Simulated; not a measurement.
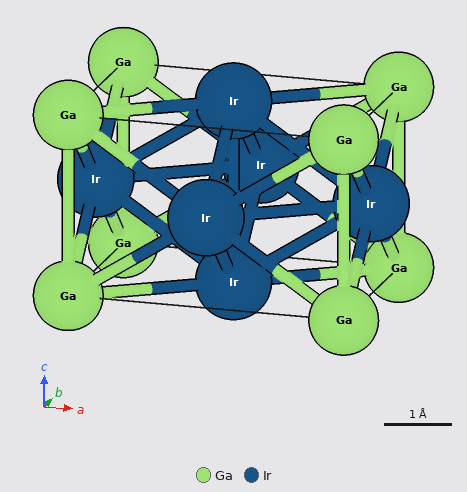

Figure 1. The input geometry (ball-and-stick view of the cell of the calculation, seen slightly off an axis). An atom can appear more than once, as a periodic image. Near neighbours in the periodic cell (some may lie outside the picture): Ga has 2 Ga at 2.77 Å and 10 Ir at 2.72 to 2.78 Å; Ir has 2 Ga at 2.78 Å and 10 Ir at 2.72 to 2.77 Å; Ir has 4 Ga at 2.72 Å and 8 Ir at 2.72 to 2.78 Å.

**Run report: GaIr$_{3}$, band-structure calculation**

The run: band-structure calculation of GaIr$_{3}$ (4 atoms in the cell). Method and program: DFT r2SCAN, scalar-relativistic, plane waves, PAW, no spin polarisation.

The structure was made by a generator, so it may or may not be a known phase. Figures and captions count atoms from 1; the log counts them from 0 in places.

The program's output
```
scf.n_extra_bands = 10 over 32 filled bands (N_el = 64.0): the run solves 42 bands
Engine: dft, x86_64-unknown-linux-gnu
Pseudopotentials: kind: paw
Pseudopotential: Ga, paw, valence charge 13, recommended cutoff 500 eV (meta_gga), Ga.paw
Pseudopotential: Ir, paw, valence charge 17, recommended cutoff 500 eV (meta_gga), Ir.paw
Functional definition: r2SCAN
  parameter k0 = 0.174
  parameter k1 = 0.065
  parameter a1 = 4.9479
  exchange = r2scan_x(k0 = k0, k1 = k1, a1 = a1)
  correlation = r2scan_c
Crystal: 4 atoms, lattice volume = 58.008 Å³
Basis set: ecut = 500 eV, 1465 PW (Γ), exchange–correlation on 144×144×96 points (64 copies of the dense FFT grid, shifted against one another)
Bands: 42, of which v1, the nominal top of the filled ones, is band 32 counted from 1 (31 counted from 0)
Symmetry: 8 space group operations
Space group: Cmmm (ITA 65), of the structure as read, at distance tolerance 3.9e-5 Å
k-points: 279 of 1600
Non-local potential: Ga, projectors of the file, l = 0: 2, l = 1: 2, l = 2: 3, l = 3: 1
Non-local potential: Ir, projectors of the file, l = 0: 3, l = 1: 2, l = 2: 2, l = 3: 1
PAW form: soft (Blöchl's): semilocal exchange-correlation on the pseudo side does not see the compensation charge
PAW frozen core: Ga, regenerated for the run's functional (the file was generated under x = pbe(κ = 0.804, μ = 0.2195149727645171), c = pbe(β = 0.06672455060314922))
PAW frozen core: Ir, regenerated for the run's functional (the file was generated under x = pbe(κ = 0.804, μ = 0.2195149727645171), c = pbe(β = 0.06672455060314922))
PAW one-centre angular grid: Ga, 590 points (default); XC on 160 Gauss nodes
PAW one-centre angular grid: Ir, 590 points (default); XC on 160 Gauss nodes
Initial density: superposition of atomic densities (neutral atoms: chi_scale 0, normalization atom), corrected by the library's trained network
Initial wavefunctions: pseudopotential atomic-orbital guess
Functional: x = r2scan, c = r2scan; τ floored in thin density (d = 2e-4 eV/Å³)
SCF iter   1: F=—  HF=-39636.991541 eV  |F-HF|=—  |Δ(HF+E_count)|=         —  Δρ=1.41e-2  dr2=5.43e-2  dr2_τ=1.27e-1  ethr=1.77e-3  ⟨swp⟩=5.5  Hψ=42889  notcnv=0  defer=160
preconditioner: auto → Kerker (q_TF=auto, 2.773 Å⁻¹)  [metal: Δε(μ)=0.003 eV  Ē_g=13.132 eV  σ=0.100 eV  W_gap=0.02  n_scr=22 (ndim 8)  ℏωp=30.8 eV  f_vac=0.000  D(μ)=2.66/eV (n_scr^D=30)]
SCF iter   2: F=—  HF=-39637.072842 eV  |F-HF|=—  |Δ(HF+E_count)|=   8.13e-2  Δρ=7.26e-3  dr2=1.51e-2  dr2_τ=1.26e-3  ethr=8.49e-5  ⟨swp⟩=2.0  Hψ=21316  notcnv=0  defer=980
SCF iter   3: F=—  HF=-39637.073623 eV  |F-HF|=—  |Δ(HF+E_count)|=   7.82e-4  Δρ=2.48e-3  dr2=1.42e-3  dr2_τ=2.01e-4  ethr=2.35e-5  ⟨swp⟩=2.0  Hψ=16284  notcnv=0  defer=980
SCF iter   4: F=—  HF=-39637.073385 eV  |F-HF|=—  |Δ(HF+E_count)|=   2.38e-4  Δρ=7.56e-4  dr2=2.01e-4  dr2_τ=1.60e-5  ethr=2.23e-6  ⟨swp⟩=2.2  Hψ=14388  notcnv=0  defer=980
SCF iter   5: F=—  HF=-39637.073492 eV  |F-HF|=—  |Δ(HF+E_count)|=   1.06e-4  Δρ=2.64e-4  dr2=3.82e-5  dr2_τ=5.75e-6  ethr=3.15e-7  ⟨swp⟩=2.4  Hψ=17784  notcnv=0  defer=980
SCF iter   6: F=—  HF=-39637.073512 eV  |F-HF|=—  |Δ(HF+E_count)|=   2.03e-5  Δρ=1.34e-4  dr2=1.28e-5  dr2_τ=1.62e-6  ethr=5.97e-8  ⟨swp⟩=2.0  Hψ=14795  notcnv=0  defer=980
SCF iter   7: F=—  HF=-39637.073519 eV  |F-HF|=—  |Δ(HF+E_count)|=   7.29e-6  Δρ=7.22e-5  dr2=4.27e-6  dr2_τ=9.67e-7  ethr=2.01e-8  ⟨swp⟩=2.0  Hψ=14924  notcnv=0  defer=980
SCF iter   8: F=—  HF=-39637.073519 eV  |F-HF|=—  |Δ(HF+E_count)|=   8.15e-9  Δρ=1.97e-5  dr2=2.52e-7  dr2_τ=7.65e-9  ethr=6.68e-9  ⟨swp⟩=2.2  Hψ=14531  notcnv=0  defer=980
SCF iter   9: F=-39637.073520 eV  HF=-39637.073520 eV  |F-HF|=2.87e-8  |Δ(HF+E_count)|=   2.10e-7  Δρ=7.69e-6  dr2=2.97e-8  dr2_τ=1.15e-9  ethr=1.56e-10  ⟨swp⟩=12.0  Hψ=76450  notcnv=0
SCF 1 converged in 9 iterations: F = -39637.073520 eV  dr2 = 2.97e-8
  greatest PAW one-centre occupation: 1.001 electrons in one spin orbital (limit 2), on the Ir atom at site 3 (counted from 0), in its partial waves of l = 1
NSCF: frozen V_eff on 158 k-points
NSCF: frozen V_eff on 473 k-points
SCF converged after 9 iterations
Free energy (F): -39637.073520 eV
Harris-Foulkes:  -39637.073520 eV  (|F-HF|=2.87e-8)
Internal energy: -39637.060151 eV  (E = F + TS)
E sigma→0 (E₀):  -39637.066835 eV
Entropy (-TS):   -0.013368 eV (-3.342 meV/atom)
Fermi energy:    21.476989 eV
--- Per-component energies (eV) ---
  E_band       = -363.341102
  E_kinetic    = 1986.444853
  E_local      = -4970.937317  (includes V_loc(G=0)·N_el)
  E_nonlocal   = 651.990735
  E_hartree    = 2056.698961
  E_xc         = -827.938751
  E_vxc        = -1059.538971  (∫ρ·V_xc dr)
  E_paw        = -29756.606565  (= ΣΔE_a)
  E_vpaw       = -1150.204238  (= ΣTr[D̂ρ^β])
  E_aug_tail   = -0.000077  (compensation charges beyond the density's cutoff)
  E_vtau       = 65.511230  (kinetic-family band-sum trace: ∫τ·v_τ [+ j·A + Jᵃ·Aᵃ] dr)
  E_ewald      = -8775.108241
  E_core_change = -1.603750  (= ΣΔE_core)
  E_smearing   = -0.013368  (= −TS)
  E_closure    = -0.000000  (closes the sum)
  Σ components = -39637.073520   (vs F -39637.073520, Δ=0.00e0)
--- Forces (eV/Å), atoms counted from 1 ---
  atom   1  Ga     0.00000000     0.00000000     0.00000000
  atom   2  Ir    -0.00000000     0.00000000     0.00000000
  atom   3  Ir     0.00000000     0.00000000     0.00000000
  atom   4  Ir     0.00000000     0.00000000     0.00000000
  max |Σ_I F_I| component: 5.05e-29 eV/Å
--- Stress (GPa, compression-positive) ---
       -6.481963       0.000000       0.000000
        0.000000      -7.246197       0.000000
        0.000000       0.000000      -6.601351
  P = ⅓ Tr σ = -6.7765 GPa (-67.765 kbar)
--- Band table (eV; the first three rows and the last of 279) ---
  k-point 0: bands = ["-72.8546", "-72.5594", "-72.5452", "-29.4234", "-29.2188", "-29.1128", "-28.8410", "-28.6722", "-28.6686", "-28.6534", "-28.6528", "-28.5877", "5.9477", "6.1584", "6.1971", "6.2683", "6.2765", "9.8237", "13.4992", "14.9538", "14.9869", "16.0757", "17.8478", "18.2622", "18.7058", "19.0334", "19.2404", "19.7241", "20.2126", "20.4057", "21.1009", "21.5819", "22.9647", "23.1315", "23.2015", "23.2947", "25.5165", "27.7445", "30.7391", "31.3011", "31.5782", "36.3036"]
  k-point 1: bands = ["-72.8537", "-72.5588", "-72.5445", "-29.4154", "-29.2126", "-29.1260", "-28.8408", "-28.6758", "-28.6728", "-28.6686", "-28.6676", "-28.5866", "5.9636", "6.1616", "6.1993", "6.2616", "6.2697", "9.9227", "13.5960", "15.0513", "15.1077", "16.1227", "17.7664", "18.3413", "18.6086", "19.0953", "19.0999", "19.1217", "20.4185", "20.8410", "21.0595", "21.5794", "22.0928", "23.0125", "23.1024", "24.5532", "25.4797", "27.7165", "29.9389", "31.4062", "31.8508", "36.4956"]
  k-point 2: bands = ["-72.8511", "-72.5572", "-72.5424", "-29.3920", "-29.1942", "-29.1636", "-28.8410", "-28.7133", "-28.7079", "-28.6869", "-28.6846", "-28.5831", "6.0084", "6.1706", "6.2057", "6.2427", "6.2504", "10.2150", "13.8750", "15.3329", "15.4545", "16.2586", "17.5260", "18.3334", "18.3609", "18.5817", "18.7707", "19.3856", "20.4556", "20.7293", "20.9314", "21.4116", "22.0193", "23.0148", "23.2915", "25.3558", "25.9387", "27.6432", "28.5372", "31.2481", "32.6083", "36.6127"]
  k-point 278: bands = ["-72.8310", "-72.5439", "-72.5261", "-29.5957", "-29.2861", "-29.1714", "-28.9231", "-28.8478", "-28.8123", "-28.8088", "-28.7192", "-28.5525", "6.0218", "6.0578", "6.1943", "6.2302", "6.3415", "13.5682", "14.1377", "14.5410", "15.2738", "15.7868", "17.2316", "18.4810", "19.4025", "19.5340", "20.1579", "20.1698", "20.4297", "21.5329", "22.6709", "22.7843", "22.9711", "23.0677", "23.4364", "23.5002", "24.8863", "27.7300", "30.1358", "30.3617", "30.5485", "32.2252"]
--- Löwdin populations: 4 sites ---
  site symbol       q [e]
     0     Ga     13.4824
     1     Ir     16.7013
     2     Ir     16.6732
     3     Ir     16.6732
  spilling = 0.007344 (of n_electrons = 64.000000)
--- Bader charges: 4 sites ---
  site symbol  charge [e]  shift [e]
     0     Ga      0.8698     0.0012
     1     Ir     -0.1624     0.0001
     2     Ir     -0.3537     0.0005
     3     Ir     -0.3537     0.0005
  estimated error of the sums over rays = 7.5e-4 e
```

File bader_charges.tsv
```
# site	symbol	x_ang	y_ang	z_ang	partial_charge_e	electrons	volume_ang3	relative_density_drop	shared_charge_e	partial_wave_shift_e
# quadrature_error_electrons = 7.5e-4
0	Ga	0.0000	0.0000	0.0000	0.86977	30.13023	10.28	-	0.86977	0.00120
1	Ir	2.7807	0.0000	0.0000	-0.16244	77.16244	15.28	-	-0.16244	0.00014
2	Ir	1.3903	1.8844	1.3838	-0.35366	77.35366	16.22	-	-0.35366	0.00053
3	Ir	1.3903	-1.8844	1.3838	-0.35366	77.35366	16.22	-	-0.35366	0.00053
```

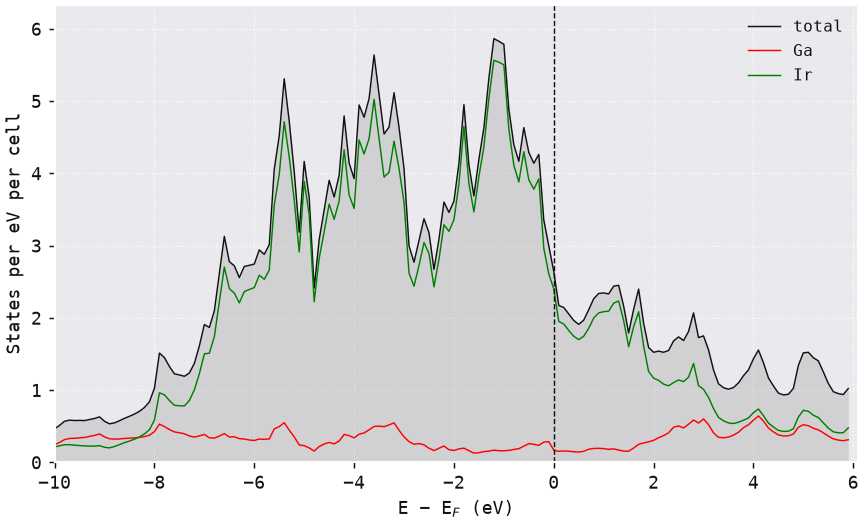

Figure 2. Density of states (projected on Löwdin-orthogonalised atomic shells), with energies from the Fermi level. There are states at the Fermi level: a metal at this level of theory.

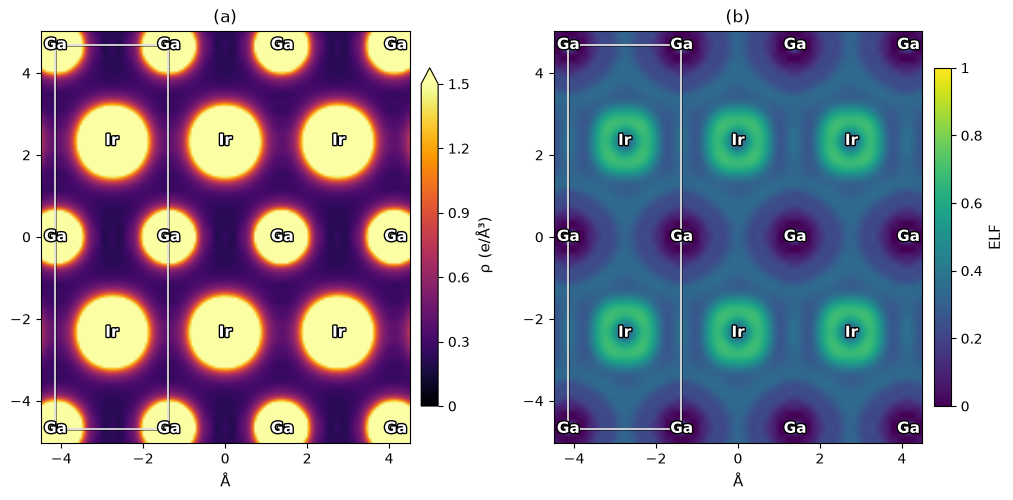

Figure 3. (a) valence charge density (pseudo); (b) ELF on the (110) plane of the conventional cell. The section cuts through Ga and Ir sites. Ga–Ir (2.72 Å): ρ is about 0.34 e/Å³ halfway; the ELF is about 0.35 at the midpoint (no localised pair between them). Ga–Ga (2.77 Å): the density is about 0.25 e/Å³ at the midpoint, with its minimum of 0.2 e/Å³ about 1.6 Å from Ga; the ELF is about 0.30 at the midpoint; no localised pair between them. Ir–Ir (2.77 Å): the density is about 0.4 e/Å³ at the midpoint; the ELF is about 0.35 at the midpoint; no localised pair between them. Away from the nuclei the density in this plane falls to 0.2 e/Å³ at its lowest. The strong features right at Ir lie inside the PAW spheres (semicore, d or f shells) and say nothing about bonding. The fields are those of the smooth PAW valence density.

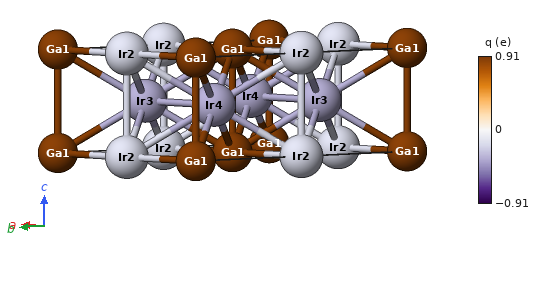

Figure 4. Bader charges, as the colour of each atom (ball-and-stick view of the cell 2 times as large as that of the calculation, set on its symmetry axes, seen at an oblique angle; atoms are numbered from 1 in the order of the input). By element: Ga +0.87 and Ir −0.35 to −0.16 e.

This output came from the following input.

Input
```yaml
crystal:
  lattice:
    - [2.7806863091, -3.7688922271, 0.0]
    - [2.7806863091, 3.7688922271, 0.0]
    - [0.0, 0.0, 2.7675414734]
  atoms:
    - { symbol: Ga, position: [0.0, 0.0, 0.0] }
    - { symbol: Ir, position: [0.5, 0.5, 0.0] }
    - { symbol: Ir, position: [0.0, 0.5, 0.5] }
    - { symbol: Ir, position: [0.5, 0.0, 0.5] }
basis:
  ecutwfc: 500
kpoints:
  mp_grid: { grid: [10, 10, 16] }
  band_path:
    path:
      - [[0.0, 0.0, 0.0], [-0.5, 0.5, 0.0], [-0.38608698, 0.61391302, 0.0]]
      - [[0.38608698, 0.38608698, 0.0], [0.0, 0.0, 0.0], [0.0, 0.0, 0.5], [0.38608698, 0.38608698, 0.5]]
      - [[-0.38608698, 0.61391302, 0.5], [-0.5, 0.5, 0.5], [-0.5, 0.5, 0.0]]
      - [[0.0, 0.0, 0.0], [0.0, 0.5, 0.0], [0.0, 0.5, 0.5], [0.0, 0.0, 0.5], [-0.5, 0.5, 0.5]]
    npoints: 14
hamiltonian:
  xc: r2scan
scf:
  occupations: { method: gaussian, width: 0.1 }
  n_extra_bands: 10
output:
  forces: true
  stress: true
  eigenvalues: true
  populations: true
  dos: { projected: true, de: 0.02, nscf_kmesh: { grid: [12, 12, 20] } }
  bader: true
  write_density: true
  write_potential: true
  elf: true
  volumetric_format: npy
```

Launch command:
```bash
dft run input.yaml --threads 1 --pin off --max-ram 2560MiB --backend cpu --events-out ev --progress --plain --runs-dir out
```

Key numbers

| quantity | value |
| --- | --- |
| outcome | converged |
| space group (tolerance 0.01 Å) | Cmmm (65) |
| electrons treated | 64 |
| free energy | −39637.0735 eV |
| Fermi energy | 21.477 eV |
| gap on the k-point mesh | none (metallic) |
| pressure | −6.78 GPa |
| largest force (length of the vector) | under 0.001 eV/Å |
| hardware | 1 thread of Intel Xeon @ 2.50GHz (Skylake/Cascade Lake), 189 GiB of memory available, shared host |
| wall time | 5.6 min |
| peak memory | 1.2 GiB |

Remarks

Spin–orbit coupling is left out, which matters for Ir. The cell is under a tension of 6.8 GPa at this level, so it is not at its equilibrium volume.
